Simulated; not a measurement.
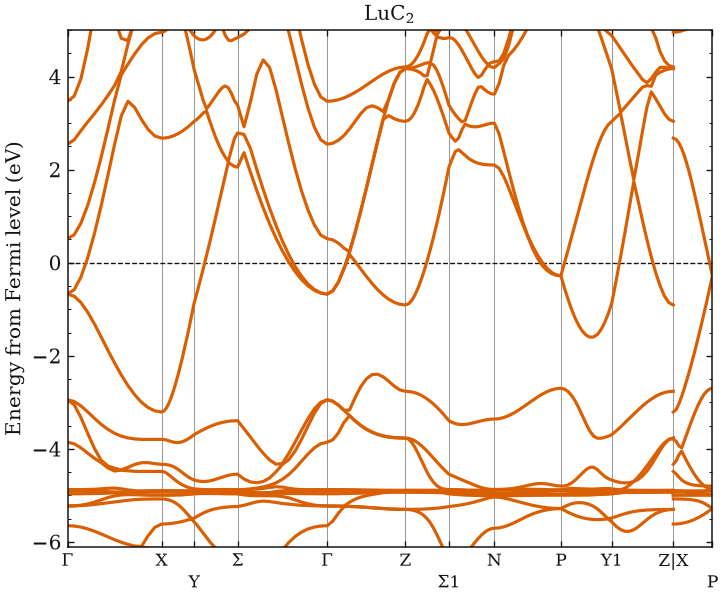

Band structure. Energies are counted from the Fermi level.

**What lattice type does the k path imply?**

A body-centred tetragonal lattice: the path Γ–X–Y–Σ–Γ–Z–Σ1–N–P–Y1–Z|X–P runs through the special points of its Brillouin zone.

Calculation on LuC2, space group I4/mmm (No. 139), 3 atoms in the primitive cell; a = 3.566 Å, c = 6.058 Å (tetragonal axes).

Level of theory: PBEsol, built-in PAW, no spin polarisation, no spin-orbit coupling, 10×10×10 k mesh, 420 eV cutoff, Fermi-Dirac smearing of 0.05 eV.

**Is there a gap at the Fermi level?**

A metal: bands cross the Fermi level along this path.

**Which levels at X lie nearest to the Fermi level?**

At X the nearest levels lie 3.21 eV below and 2.68 eV above the Fermi level.

Spin-orbit coupling is left out, which matters for Lu. The PAW data sets were made with another functional. Semilocal functionals put the filled 4f levels of Lu too high. The cell is at −5 GPa in this functional. The cell comes from a database of computed structures, and whether it is the stable form of this composition wasn't checked. Bands are joined in order of energy, so crossings between the computed points show as kinks or gaps. In reduced coordinates of the cell that was run, X is (0, 0, 0.5), Y is (−0.173, 0.173, 0.5), Σ is (−0.337, 0.337, 0.337), Z is (0.5, 0.5, −0.5), Σ1 is (0.337, 0.663, −0.337), N is (0, 0.5, 0), P is (0.25, 0.25, 0.25) and Y1 is (0.5, 0.5, −0.173).

The PBEsol band structure behind this (3 atoms in its input) took 5.2 s of wall time on 2 threads of AMD EPYC 7R43 (Zen 3), with a peak memory of 0.43 GiB. Launch command: `dft run input.yaml --threads 2 --pin off --max-ram 5632MiB --backend cpu --events-out ev --progress --plain --runs-dir out`. The host was shared, and the program was a development build.
